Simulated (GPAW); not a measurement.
# TiAg (P4/mmm): the Ag L₃ absorption edge

Aim: the dependence of the Ag L₃ near-edge features of TiAg (P4/mmm) on volume.

Main program and level: GPAW 26.7.0; X-ray absorption from dipole matrix elements to empty bands, plane-wave PAW PBE.

## (1) Set-up

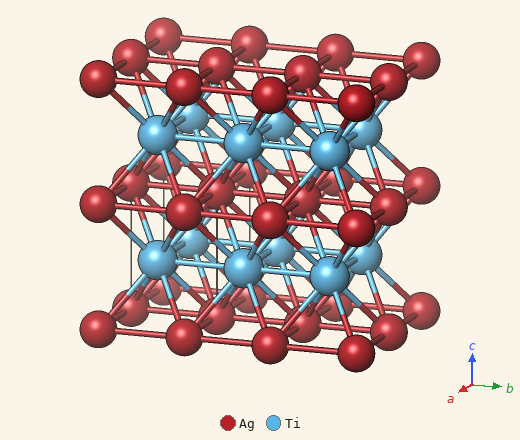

The cell as given, slightly off an axis (silver red, titanium blue). 2×3×2 cells are drawn. Some periodic images of atoms are drawn too.

Structure file:

```cif
data_structure
_symmetry_space_group_name_H-M 'P4/mmm'
_symmetry_Int_Tables_number 123
_cell_length_a 2.9020
_cell_length_b 2.9020
_cell_length_c 4.0770
_cell_angle_alpha 90.000
_cell_angle_beta 90.000
_cell_angle_gamma 90.000
_cell_volume 34.33
loop_
_atom_site_label
_atom_site_type_symbol
_atom_site_symmetry_multiplicity
_atom_site_Wyckoff_symbol
_atom_site_fract_x
_atom_site_fract_y
_atom_site_fract_z
_atom_site_occupancy
Ag1 Ag 1 a 0.00000 0.00000 0.00000 1
Ti1 Ti 1 d 0.50000 0.50000 0.50000 1
```

## (2) The field without a hole

The ground state comes first: it tells whether the system has a gap, which decides how the excited electron is treated.

Contents of scf.py:

```python
import numpy as np
from ase import Atoms
from ase.parallel import parprint, paropen
from gpaw import GPAW, PW, FermiDirac, Mixer, MixerDif, setup_paths
from gpaw.test import gen
setup_paths.insert(0, '.')
gen('Ag', name='nch2p', xcname='PBE', corehole=(2, 1, 0), write_xml=True)
from gpaw.mpi import world
world.barrier()

atoms = Atoms('AgTi',
    cell=[[2.902, 0, 0],
     [0, 2.902, 0],
     [0, 0, 4.077]],
    scaled_positions=[[0, 0, 0],
     [0.5, 0.5, 0.5]],
    pbc=True)
atoms.calc = calc = GPAW(legacy_gpaw=True, mode=PW(430), xc='PBE', setups={0: 'nch2p'},
    kpts={'size': (9, 9, 6), 'gamma': True}, occupations=FermiDirac(0.05),
    charge=0, mixer=Mixer(0.1, 5, 50), maxiter=150,
    convergence={'density': 0.0001}, txt='scf.txt')
energy = atoms.get_potential_energy() + calc.get_reference_energy()
ef = calc.get_fermi_level()
out = dict(energy=energy, fermi=ef, forces=atoms.get_forces().tolist())
parprint(f'all-electron energy {energy:.4f} eV, Fermi level {ef:.4f} eV')
ev = np.array([[calc.get_eigenvalues(k, s) for k in range(len(calc.get_ibz_k_points()))] for s in range(calc.get_number_of_spins())])
out['homo'], out['lumo'], out['counts'] = ev[ev < ef].max(), ev[ev > ef].min(), sorted(set((ev < ef).sum((0, 2)).tolist()))
out['filled'] = (ev[:, 0] < ef).sum(1).tolist()
import json
with paropen('out.json', 'w') as f:
    json.dump(out, f)
```

Started as:

```bash
$ OMP_NUM_THREADS=1 mpirun -n 2 gpaw python scf.py
```

Numbers of over 12 decimals in the logs are rounded to 6 here.

Output:

```text
Input parameters:
  convergence: {density: 0.0001}
  kpts: {gamma: True,
         size: (9, 9, 6)}
  maxiter: 150
  mixer: {backend: pulay,
          beta: 0.1,
          method: separate,
          nmaxold: 5,
          weight: 50}
  mode: {ecut: 430.0,
         name: pw}
  occupations: {fixmagmom: False,
                name: fermi-dirac,
                width: 0.05}
  setups: {0: nch2p}
  xc: PBE

Initialize ...

[... PAW data sets ...]

Reference energy: -167821.841933  # eV

Spin-paired calculation

[... convergence settings ...]
Symmetries present (total): 16
  [... symmetry matrices ...]

486 k-points: 9 x 9 x 6 Monkhorst-Pack grid + [0.000000,0.000000,1/12]
60 k-points in the irreducible part of the Brillouin zone
       k-points in crystal coordinates                weights
   0:     0.00000000    0.00000000    0.00000000          1/486
   1:     0.00000000    0.00000000    0.16666667          2/486
   2:     0.00000000    0.00000000    0.33333333          2/486
   3:     0.00000000    0.00000000    0.50000000          1/486
   4:     0.11111111    0.00000000    0.00000000          4/486
   5:     0.11111111    0.00000000    0.16666667          8/486
   6:     0.11111111    0.00000000    0.33333333          8/486
   7:     0.11111111    0.00000000    0.50000000          4/486
   8:     0.11111111    0.11111111    0.00000000          4/486
   9:     0.11111111    0.11111111    0.16666667          8/486
          ...
  59:     0.44444444    0.44444444    0.50000000          4/486

Wave functions: Plane wave expansion
  Cutoff energy: 430.000 eV
  Number of coefficients (min, max): 673, 710
  Pulay-stress correction: 0.000000 eV/Ang^3 (de/decut=0.000000)
  Using FFTW library
  Wavefunction extrapolation:
    Improved wavefunction reuse through dual PAW basis

Occupation numbers: Fermi-Dirac:
  width: 0.0500  # eV

Eigensolver
   Davidson(niter=2)

Densities:
  Coarse grid: 14*14*20 grid
  Fine grid: 28*28*40 grid
  Total Charge: 0.000000

Density mixing:
  Method: separate
  Backend: pulay
  Linear mixing parameter: 0.1
  old densities: 5
  Width of damping distribution: 1.1
  Damping of long wavelength oscillations: 50

[... Hamiltonian set-up ...]
Number of atoms: 2
Number of atomic orbitals: 25
Number of bands in calculation: 22
Number of valence electrons: 29
Bands to converge: occupied

... initialized

Initializing position-dependent things.

Density initialized from atomic densities
Creating initial wave functions:
  22 bands from LCAO basis set

Positions:
   0 Ag     0.000000    0.000000    0.000000    ( 0.0000,  0.0000,  0.0000)
   1 Ti     1.451000    1.451000    2.038500    ( 0.0000,  0.0000,  0.0000)

Unit cell:
           periodic     x           y           z      points  spacing
  1. axis:    yes    2.902000    0.000000    0.000000    14     0.2073
  2. axis:    yes    0.000000    2.902000    0.000000    14     0.2073
  3. axis:    yes    0.000000    0.000000    4.077000    20     0.2039

  Lengths:   2.902000   2.902000   4.077000
  Angles:   90.000000  90.000000  90.000000

Effective grid spacing dv^(1/3) = 0.2061

iter:   1   -10.995849
iter:   2    -9.759349   -1.49  -1.29
iter:   3    -9.399864   -2.06  -1.46
iter:   4    -9.318128   -2.24  -1.69
iter:   5    -9.319256   -3.07  -2.01
iter:   6    -9.308230c  -3.10  -2.05
iter:   7    -9.304859c  -4.34  -2.70
iter:   8    -9.302762c  -3.87  -2.75
iter:   9    -9.302284c  -4.35  -3.15
iter:  10    -9.302214c  -5.10  -3.26
iter:  11    -9.302217c  -6.19  -3.72
iter:  12    -9.302215c  -6.50  -3.77
iter:  13    -9.302219c  -6.80  -3.89
iter:  14    -9.302215c  -7.26  -4.12c
iter:  15    -9.302212c  -7.99c -4.66c

Converged after 15 iterations.

Dipole moment: (-0.000000, -0.000000, -0.000000) |e|*Ang

Energy contributions relative to reference atoms: (reference = -167821.841933)

Kinetic:         -1.350802
Potential:       -0.627615
External:        +0.000000
XC:              -7.587945
Entropy (-ST):   -0.023804
Local:           +0.276052
SIC:             +0.000000
--------------------------
Free energy:     -9.314114
Extrapolated:    -9.302212

Showing only first 2 kpts
 Kpt  Band  Eigenvalues  Occupancy
  0    12      4.76835    2.00000
  0    13      8.09675    1.99992
  0    14      8.52504    1.66042
  0    15     10.60696    0.00000

  1    12      4.77311    2.00000
  1    13      7.93038    2.00000
  1    14      8.02372    1.99998
  1    15     10.05007    0.00000

Fermi level: 8.60439

No gap
No difference between direct/indirect transitions

Forces in eV/Ang:
  0 Ag    0.00000    0.00000    0.00000
  1 Ti    0.00000    0.00000    0.00000
Scalar-relativistic atomic PBE calculation for Ag (Silver, Z=47)
Core hole in 2p state (2p occupation: 6.0)
750 radial gridpoints.
|------------------------------------------------|
|------------------------------------------------|
[... the atom generator's iteration count ...]

Energy contributions:
-------------------------
Kinetic:    +5516.585428
XC:          -149.054870
Potential: -10681.402756
-------------------------
Total:      -5313.872198

state      eigenvalue         ekin         rmax
-----------------------------------------------
1s^2.0 :  -929.931437  1181.756001        0.020
2s^2.0 :  -136.960318   243.408715        0.114
2p^6.0 :  -122.941722   232.206907        0.091
3s^2.0 :   -25.108716    67.610154        0.333
3p^6.0 :   -20.489345    62.715017        0.326
3d^10.0:   -13.174509    56.521016        0.274
4s^2.0 :    -3.489907    16.935971        0.823
4p^6.0 :    -2.152673    14.016611        0.877
4d^10.0:    -0.273619     7.693381        1.036
5s^1.0 :    -0.161719     1.388560        2.503
5p^0.0 :    -0.027117     0.431615        3.860
-----------------------------------------------
(units: Bohr and Hartree)

Generating PAW setup
Kinetic energy of the core from tauc = 5489.147069118633
Cutoffs:
rc(s)=2.430
rc(p)=2.510
rc(d)=2.230
rc(vbar)=2.460
rc(comp)=2.370
rc(nct)=2.510

Kinetic energy of the core states: 5354.163393
Charge: 0.0
Core electrons: 30.0
Valence electrons: 17.0
Pseudo-core charge: 0.068819
Shape function alpha=1.780
Pseudo-electron charge 6.150560
state    eigenvalue         norm
--------------------------------
5s(1) :    -0.161719     1.050490
*s    :     0.838281
4p(6) :    -2.152673     0.097467
5p(0) :    -0.027117     1.000444
4d(10):    -0.273619     0.444645
*d    :     0.726381
--------------------------------

Diagonalizing with gridspacing h=0.050

state   all-electron     PAW
-------------------------------
5s:      -0.161719    -0.161848
4p:      -2.152673    -2.153187
4d:      -0.273619    -0.274436
*f:                    0.069174
-------------------------------
all-electron energy -167831.1441 eV, Fermi level 8.6044 eV
```

Wall time 13 s (2 MPI ranks of Arm Neoverse V1, shared host); peak memory 0.17 GiB; 26 s of CPU time.

The mesh shows no gap, so the system is treated as a metal and the core electron is put at the Fermi level (neutral cell).

## (3) Reference energy of the supercell

The photon energy needs a difference of total energies, so the cell and mesh of the coming hole run are first run without a hole.

Edit scf.py of step 2 so:

```diff
@@ -10,11 +10,17 @@
 
-atoms = Atoms('AgTi',
-    cell=[[2.902, 0, 0],
-     [0, 2.902, 0],
-     [0, 0, 4.077]],
+atoms = Atoms('Ag4Ti4',
+    cell=[[2.902, 2.902, 4.077],
+     [-2.902, 2.902, -4.077],
+     [-2.902, 2.902, 4.077]],
     scaled_positions=[[0, 0, 0],
-     [0.5, 0.5, 0.5]],
+     [0.5, 0.5, 0],
+     [0, 0.5, 0.5],
+     [0.5, 0, 0.5],
+     [0.5, 0, 0],
+     [0, 0.5, 0],
+     [0.5, 0.5, 0.5],
+     [0, 0, 0.5]],
     pbc=True)
 atoms.calc = calc = GPAW(legacy_gpaw=True, mode=PW(430), xc='PBE', setups={0: 'nch2p'},
-    kpts={'size': (9, 9, 6), 'gamma': True}, occupations=FermiDirac(0.05),
+    kpts={'size': (6, 6, 6), 'gamma': True}, occupations=FermiDirac(0.1),
     charge=0, mixer=Mixer(0.1, 5, 50), maxiter=150,
```

Output:

```text
Input parameters:
  convergence: {density: 0.0001}
  kpts: {gamma: True,
         size: (6, 6, 6)}
  maxiter: 150
  mixer: {backend: pulay,
          beta: 0.1,
          method: separate,
          nmaxold: 5,
          weight: 50}
  mode: {ecut: 430.0,
         name: pw}
  occupations: {fixmagmom: False,
                name: fermi-dirac,
                width: 0.1}
  setups: {0: nch2p}
  xc: PBE

Initialize ...

[...]
*s    :     0.838281
4p(6) :    -2.152673     0.097467
5p(0) :    -0.027117     1.000444
4d(10):    -0.273619     0.444645
*d    :     0.726381
--------------------------------

Diagonalizing with gridspacing h=0.050

state   all-electron     PAW
-------------------------------
5s:      -0.161719    -0.161848
4p:      -2.152673    -2.153187
4d:      -0.273619    -0.274436
*f:                    0.069174
-------------------------------
all-electron energy -671324.5598 eV, Fermi level 8.6501 eV
[key lines of the parts left out:]
Converged after 18 iterations.
Dipole moment: (-0.000000, -0.000000, -0.000000) |e|*Ang
Free energy:    -37.394690
Fermi level: 8.65012
```

It took 2 min on 2 MPI ranks; peak memory 0.32 GiB.

Reference energy: -671324.560 eV with the cores included.

[end of part 1 of 3]

[Banner, clock and machine lines of the logs are left out without a mark of their own.]

[Logs are printed without paths, hosts, clocks, repeated set-up lines and the standing remarks that a program may print on its own settings, such as how far it seeks lower states.]

[Hosts, paths, dates, database ids (printed as entryN), source tags and the programs' standing remarks are cut or masked in the printed files.]

[Lists of maxima count a maximum above −3 eV only where it reaches 4 % of the highest in the window and stands out from its surroundings by 2 % of it (1.5 % where it reaches 55 %); shoulders and weaker maxima are passed over, and of the rest the first, up to two pre-edge ones and the few strongest are named.]
